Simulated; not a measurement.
## Two runs on CeTe3

System: CeTe3 (Ama2, 8 atoms in the cell).
Method of run 1: DFT PBE+D3(BJ), scalar-relativistic, plane waves, PAW, no spin polarisation.

The structure derives from an entry of the Crystallography Open Database. Text and figures count atoms from 1; the logs count them from 0 in places.

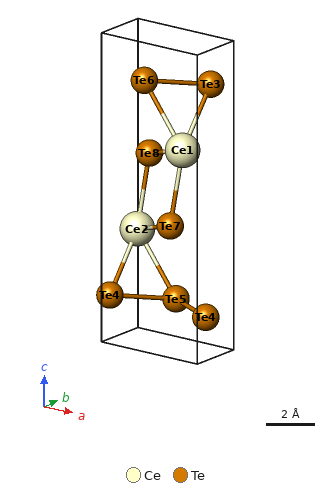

Fig. 1: The input geometry (ball-and-stick view of the reduced cell, seen slightly off an axis; atoms are numbered from 1 in the order of the input). An atom can appear more than once, as a periodic image.

**Input, run 1**
```yaml
crystal:
  lattice:
    - [4.3848999751, 0.0, 0.0]
    - [0.0, 12.9864999263, 2.1865999876]
    - [0.0, -12.9864999263, 2.1865999876]
  atoms:
    - { symbol: Ce, position: [0.75, 0.08891, 0.75109] }
    - { symbol: Ce, position: [0.25, 0.75109, 0.08891] }
    - { symbol: Te, position: [0.25, 0.99311, 0.85369] }
    - { symbol: Te, position: [0.75, 0.85369, 0.99311] }
    - { symbol: Te, position: [0.25, 0.35218, 0.49222] }
    - { symbol: Te, position: [0.75, 0.49222, 0.35218] }
    - { symbol: Te, position: [0.75, 0.21373, 0.62207] }
    - { symbol: Te, position: [0.25, 0.62207, 0.21373] }
basis:
  ecutwfc: 420
kpoints:
  mp_grid: { grid: [4, 4, 4] }
hamiltonian:
  xc: pbe
  dispersion: d3bj
scf:
  occupations: { method: gaussian, width: 0.1 }
output:
  forces: true
  stress: true
  eigenvalues: true
```

Command:
```bash
dft run input.yaml --threads 4 --pin off --max-ram 10240MiB --backend cpu --events-out ev --progress --plain --runs-dir out
```

Hardware: 4 threads of Intel Xeon (Granite Rapids), 16 GiB of memory available, shared host.

**Output, shortened to warnings, some set-up lines, iterations and results (run 1)**
```
Basis set: ecut = 420 eV, 4907 PW (Γ), FFT grids on a1, a2+a3, a3, exchange–correlation on 60×60×180 points (8 copies of the dense FFT grid, shifted against one another)
Symmetry: 4 space group operations
k-points: 21 of 64 (time reversal used)
Initial density: superposition of atomic densities (neutral atoms: chi_scale 0, normalization atom), corrected by the library's trained network
[...]
SCF iter   1: F=—  HF=-55042.320947 eV  |F-HF|=—  |Δ(HF+E_count)|=         —  Δρ=6.41e-3  dr2=2.45e-1  ethr=1.77e-3  ⟨swp⟩=6.0  Hψ=6345  notcnv=0
SCF iter   2: F=—  HF=-55042.326800 eV  |F-HF|=—  |Δ(HF+E_count)|=   5.85e-3  Δρ=3.17e-3  dr2=6.95e-2  ethr=2.04e-4  ⟨swp⟩=1.7  Hψ=1964  notcnv=0
SCF iter   3: F=—  HF=-55042.336959 eV  |F-HF|=—  |Δ(HF+E_count)|=   1.02e-2  Δρ=3.96e-3  dr2=5.22e-2  ethr=5.79e-5  ⟨swp⟩=1.5  Hψ=1641  notcnv=0
SCF iter   4: F=—  HF=-55042.329998 eV  |F-HF|=—  |Δ(HF+E_count)|=   6.96e-3  Δρ=6.93e-4  dr2=6.22e-3  ethr=4.35e-5  ⟨swp⟩=1.4  Hψ=1639  notcnv=0
SCF iter   5: F=—  HF=-55042.329602 eV  |F-HF|=—  |Δ(HF+E_count)|=   3.97e-4  Δρ=4.63e-4  dr2=3.18e-3  ethr=5.18e-6  ⟨swp⟩=1.2  Hψ=1625  notcnv=0
SCF iter   6: F=—  HF=-55042.329241 eV  |F-HF|=—  |Δ(HF+E_count)|=   3.61e-4  Δρ=2.69e-4  dr2=3.85e-4  ethr=2.65e-6  ⟨swp⟩=2.0  Hψ=1832  notcnv=0
SCF iter   7: F=—  HF=-55042.329332 eV  |F-HF|=—  |Δ(HF+E_count)|=   9.19e-5  Δρ=4.66e-4  dr2=3.15e-4  ethr=3.21e-7  ⟨swp⟩=2.3  Hψ=2125  notcnv=0
SCF iter   8: F=—  HF=-55042.329251 eV  |F-HF|=—  |Δ(HF+E_count)|=   8.16e-5  Δρ=7.94e-5  dr2=2.19e-5  ethr=2.63e-7  ⟨swp⟩=1.2  Hψ=1625  notcnv=0
SCF iter   9: F=—  HF=-55042.329354 eV  |F-HF|=—  |Δ(HF+E_count)|=   1.03e-4  Δρ=3.51e-5  dr2=3.30e-6  ethr=1.83e-8  ⟨swp⟩=2.0  Hψ=2036  notcnv=0  defer=22
SCF iter  10: F=—  HF=-55042.329355 eV  |F-HF|=—  |Δ(HF+E_count)|=   1.17e-6  Δρ=3.67e-5  dr2=1.94e-6  ethr=2.75e-9  ⟨swp⟩=2.0  Hψ=2217  notcnv=0  defer=23
SCF iter  11: F=—  HF=-55042.329355 eV  |F-HF|=—  |Δ(HF+E_count)|=   5.82e-7  Δρ=1.02e-5  dr2=4.26e-7  ethr=1.61e-9  ⟨swp⟩=1.9  Hψ=1846  notcnv=0  defer=23
SCF iter  12: F=-55042.329355 eV  HF=-55042.329355 eV  |F-HF|=4.85e-8  |Δ(HF+E_count)|=   1.30e-7  Δρ=5.30e-6  dr2=6.90e-8  ethr=8.33e-11  ⟨swp⟩=8.4  Hψ=7329  notcnv=0
SCF 1 converged in 12 iterations: F = -55042.329355 eV  dr2 = 6.90e-8
SCF converged after 12 iterations
Free energy (F): -55042.329355 eV
Harris-Foulkes:  -55042.329355 eV  (|F-HF|=4.85e-8)
Internal energy: -55042.221159 eV  (E = F + TS)
E sigma→0 (E₀):  -55042.275257 eV
Entropy (-TS):   -0.108196 eV (-13.524 meV/atom)
Fermi energy:    10.997233 eV
--- Per-component energies (eV) ---
  E_band       = -1473.226592
  E_kinetic    = 1820.841691
  E_local      = -7967.427855  (includes V_loc(G=0)·N_el)
  E_nonlocal   = -1938.785612
  E_hartree    = 4971.644933
  E_xc         = -1192.164523
  E_vxc        = -1120.423510  (∫ρ·V_xc dr)
  E_paw        = -38933.576897  (= ΣΔE_a)
  E_vpaw       = -2210.716498  (= ΣTr[D̂ρ^β])
  E_aug_tail   = -0.001111  (compensation charges beyond the density's cutoff)
  E_ewald      = -11799.001484
  E_disp       = -3.750302  (pairwise vdW)
  E_smearing   = -0.108196  (= −TS)
  E_closure    = 0.000000  (closes the sum)
  Σ components = -55042.329355   (vs F -55042.329355, Δ=0.00e0)
--- Forces (eV/Å), atoms counted from 1 ---
  atom   1  Ce     0.00000000    -0.42571993    -0.02264090
  atom   2  Ce     0.00000000     0.42571993    -0.02264090
  atom   3  Te     0.00000000     0.32422978    -0.03618703
  atom   4  Te     0.00000000    -0.32422978    -0.03618703
  atom   5  Te     0.00000000    -0.30353768     0.01906587
  atom   6  Te     0.00000000     0.30353768     0.01906587
  atom   7  Te     0.00000000     0.03446796     0.03976150
  atom   8  Te     0.00000000    -0.03446796     0.03976150
  max |Σ_I F_I| component: 1.09e-6 eV/Å
--- Stress (GPa, compression-positive) ---
       -1.388565       0.000000       0.000000
        0.000000      -3.488190       0.000000
        0.000000       0.000000      -1.303210
  P = ⅓ Tr σ = -2.0600 GPa (-20.600 kbar)
```

The input of run 2 differs as follows (lines with − go, lines with + come):
```diff
-    - [4.3848999751, 0.0, 0.0]
-    - [0.0, 12.9864999263, 2.1865999876]
-    - [0.0, -12.9864999263, 2.1865999876]
+    - [4.3714350427, 0.0, 0.0]
+    - [0.0, 12.4228587929, 2.1841669662]
+    - [0.0, -12.4228587929, 2.1841669662]
-    - { symbol: Ce, position: [0.75, 0.08891, 0.75109] }
-    - { symbol: Ce, position: [0.25, 0.75109, 0.08891] }
-    - { symbol: Te, position: [0.25, 0.99311, 0.85369] }
-    - { symbol: Te, position: [0.75, 0.85369, 0.99311] }
-    - { symbol: Te, position: [0.25, 0.35218, 0.49222] }
-    - { symbol: Te, position: [0.75, 0.49222, 0.35218] }
-    - { symbol: Te, position: [0.75, 0.21373, 0.62207] }
-    - { symbol: Te, position: [0.25, 0.62207, 0.21373] }
+    - { symbol: Ce, position: [0.75, 0.087367898, 0.7543805644] }
+    - { symbol: Ce, position: [0.25, 0.7543805644, 0.087367898] }
+    - { symbol: Te, position: [0.25, 0.9907115754, 0.851042981] }
+    - { symbol: Te, position: [0.75, 0.851042981, 0.9907115754] }
+    - { symbol: Te, position: [0.25, 0.3507132051, 0.4910390766] }
+    - { symbol: Te, position: [0.75, 0.4910390766, 0.3507132051] }
+    - { symbol: Te, position: [0.75, 0.2177102716, 0.6240344279] }
+    - { symbol: Te, position: [0.25, 0.6240344279, 0.2177102716] }
-  mp_grid: { grid: [4, 4, 4] }
+  mp_grid: { grid: [8, 8, 8], shift: [0.5, 0.5, 0.5] }
```

Predict how the results change.

With the same functional and potentials, run 2 lies 24.6 meV per atom lower (other lines of the input change too). The pressure goes from −2.06 to 0.00 GPa. The largest force goes from 0.426 to 0.031 eV/Å. The volume per atom goes from 31.13 to 29.65 Å³. The SCF takes 11 iterations against 12. The irreducible k-points go from 21 to 80. The plane waves at Γ go from 4907 to 4669. On the same kind of shared host run 2 took about 2.5 times as long.

**Output, shortened to warnings, some set-up lines, iterations and results (run 2)**
```
Warning: the atoms were moved onto the symmetric positions of the space group found under crystal.symmetry.tolerance 1.0e-5 (fractional; no operation is sought that the atoms, as they stand in a round, miss by more than twice it, and no atom is moved by as much as it), and the run uses the moved positions. Before a round's move an operation carried an atom to 2.32e-5 Å from where it should land, …
Basis set: ecut = 420 eV, 4669 PW (Γ), FFT grids on a1, a2+a3, a3, exchange–correlation on 60×60×180 points (8 copies of the dense FFT grid, shifted against one another)
Symmetry: 8 space group operations
k-points: 80 of 512
Initial density: superposition of atomic densities (neutral atoms: chi_scale 0, normalization atom), corrected by the library's trained network
[...]
SCF iter   1: F=—  HF=-55042.504761 eV  |F-HF|=—  |Δ(HF+E_count)|=         —  Δρ=5.36e-3  dr2=3.07e-2  ethr=1.77e-3  ⟨swp⟩=6.2  Hψ=24149  notcnv=0
SCF iter   2: F=—  HF=-55042.518104 eV  |F-HF|=—  |Δ(HF+E_count)|=   1.33e-2  Δρ=3.16e-3  dr2=1.23e-2  ethr=2.56e-5  ⟨swp⟩=2.2  Hψ=12152  notcnv=0
SCF iter   3: F=—  HF=-55042.527358 eV  |F-HF|=—  |Δ(HF+E_count)|=   9.25e-3  Δρ=1.17e-3  dr2=3.93e-3  ethr=1.03e-5  ⟨swp⟩=2.0  Hψ=9414  notcnv=0
SCF iter   4: F=—  HF=-55042.526651 eV  |F-HF|=—  |Δ(HF+E_count)|=   7.07e-4  Δρ=4.75e-4  dr2=1.82e-3  ethr=3.28e-6  ⟨swp⟩=1.0  Hψ=6187  notcnv=0
SCF iter   5: F=—  HF=-55042.526550 eV  |F-HF|=—  |Δ(HF+E_count)|=   1.01e-4  Δρ=2.92e-4  dr2=1.36e-3  ethr=1.52e-6  ⟨swp⟩=1.0  Hψ=6185  notcnv=0
SCF iter   6: F=—  HF=-55042.526494 eV  |F-HF|=—  |Δ(HF+E_count)|=   5.61e-5  Δρ=1.81e-4  dr2=3.32e-4  ethr=1.13e-6  ⟨swp⟩=1.0  Hψ=6185  notcnv=0
SCF iter   7: F=—  HF=-55042.526480 eV  |F-HF|=—  |Δ(HF+E_count)|=   1.41e-5  Δρ=1.74e-4  dr2=7.63e-5  ethr=2.77e-7  ⟨swp⟩=2.0  Hψ=7099  notcnv=0
SCF iter   8: F=—  HF=-55042.526531 eV  |F-HF|=—  |Δ(HF+E_count)|=   5.06e-5  Δρ=1.06e-4  dr2=3.35e-5  ethr=6.36e-8  ⟨swp⟩=1.4  Hψ=6328  notcnv=0
SCF iter   9: F=—  HF=-55042.526532 eV  |F-HF|=—  |Δ(HF+E_count)|=   1.67e-6  Δρ=7.17e-5  dr2=1.47e-5  ethr=2.80e-8  ⟨swp⟩=2.0  Hψ=11045  notcnv=0  defer=1
SCF iter  10: F=—  HF=-55042.526527 eV  |F-HF|=—  |Δ(HF+E_count)|=   5.04e-6  Δρ=1.89e-5  dr2=1.34e-6  ethr=1.22e-8  ⟨swp⟩=2.0  Hψ=8981  notcnv=0  defer=1
SCF iter  11: F=-55042.526527 eV  HF=-55042.526527 eV  |F-HF|=3.28e-8  |Δ(HF+E_count)|=   2.67e-7  Δρ=2.91e-6  dr2=4.61e-8  ethr=8.33e-11  ⟨swp⟩=8.4  Hψ=31322  notcnv=0
SCF 1 converged in 11 iterations: F = -55042.526527 eV  dr2 = 4.61e-8
SCF converged after 11 iterations
Free energy (F): -55042.526527 eV
Harris-Foulkes:  -55042.526527 eV  (|F-HF|=3.28e-8)
Internal energy: -55042.450481 eV  (E = F + TS)
E sigma→0 (E₀):  -55042.488504 eV
Entropy (-TS):   -0.076046 eV (-9.506 meV/atom)
Fermi energy:    11.630895 eV
--- Per-component energies (eV) ---
  E_band       = -1390.559947
  E_kinetic    = 1830.039635
  E_local      = -7652.239577  (includes V_loc(G=0)·N_el)
  E_nonlocal   = -1944.081204
  E_hartree    = 4855.447717
  E_xc         = -1196.496389
  E_vxc        = -1126.184269  (∫ρ·V_xc dr)
  E_paw        = -38931.600792  (= ΣΔE_a)
  E_vpaw       = -2208.988729  (= ΣTr[D̂ρ^β])
  E_aug_tail   = -0.001120  (compensation charges beyond the density's cutoff)
  E_ewald      = -11999.576735
  E_disp       = -3.942016  (pairwise vdW)
  E_smearing   = -0.076046  (= −TS)
  E_closure    = -0.000000  (closes the sum)
  Σ components = -55042.526527   (vs F -55042.526527, Δ=0.00e0)
--- Forces (eV/Å), atoms counted from 1 ---
  atom   1  Ce    -0.00000000     0.03123312     0.00000000
  atom   2  Ce     0.00000000    -0.03123312     0.00000000
  atom   3  Te     0.00000000    -0.01278801     0.00000000
  atom   4  Te    -0.00000000     0.01278801     0.00000000
  atom   5  Te     0.00000000     0.01145973     0.00000000
  atom   6  Te    -0.00000000    -0.01145973     0.00000000
  atom   7  Te     0.00000000     0.00236761     0.00000000
  atom   8  Te    -0.00000000    -0.00236761     0.00000000
  max |Σ_I F_I| component: 1.73e-18 eV/Å
--- Stress (GPa, compression-positive) ---
        0.069226      -0.000000       0.000000
       -0.000000       0.061782       0.000000
        0.000000       0.000000      -0.140076
  P = ⅓ Tr σ = -0.0030 GPa (-0.030 kbar)
```

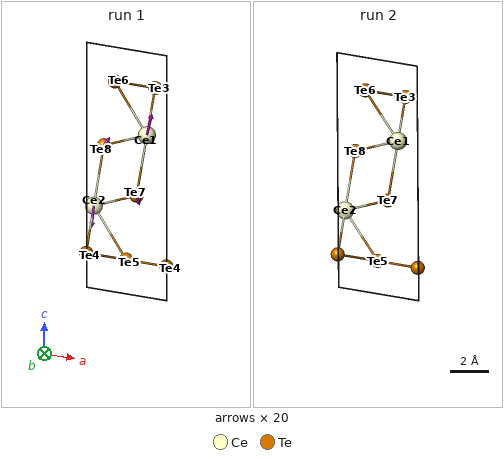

Fig. 2: The two input geometries at one scale (ball-and-stick view of the reduced cell, along the b axis). The pink arrows on the first give the shifts of the atoms relative to the cell, with their mean removed, magnified 20 times. The largest moves relative to the cell, 0.060 Å, are those of Ce1 and Ce2. Largest moves by element: Ce 0.060 Å, Te 0.028 Å. (The mean shift of all atoms is removed.) The drawn cell changes as follows: a 4.373 → 4.368 Å (−0.1 %), b 4.385 → 4.371 Å (−0.3 %), c 13.169 → 12.613 Å (−4.2 %), β 99.6° → 100.0°; the volume changes by −4.7 %. Among the contacts that change: Ce1–Te6 3.379 → 3.240 Å, Ce1–Te3 3.383 → 3.247 Å, Ce1–Te7 3.297 → 3.238 Å, Ce1–Te8 3.235 → 3.221 Å.

**The two runs side by side**

| quantity | run 1 | run 2 |
| --- | --- | --- |
| outcome | converged | converged |
| free energy per atom (eV) | −6880.2912 | −6880.3158 |
| energy per atom, smearing taken to zero (eV) | −6880.2844 | −6880.3111 |
| gap on the mesh (eV) | 0.00 | 0.00 |
| pressure (GPa) | −2.06 | 0.00 |
| volume per atom (Å³) | 31.13 | 29.65 |
| largest force (eV/Å) | 0.426 | 0.031 |
| SCF iterations | 12 | 11 |
| irreducible k-points | 21 | 80 |
| plane waves at Γ | 4907 | 4669 |
| wall time (shared host) | 5.8 s | 15 s |

For both runs: The f shell of Ce is treated without spin polarisation, U or localised f states, so volume, moduli and energies can differ much from those of the real material. For run 2: Warnings: the structure was made exactly symmetric.
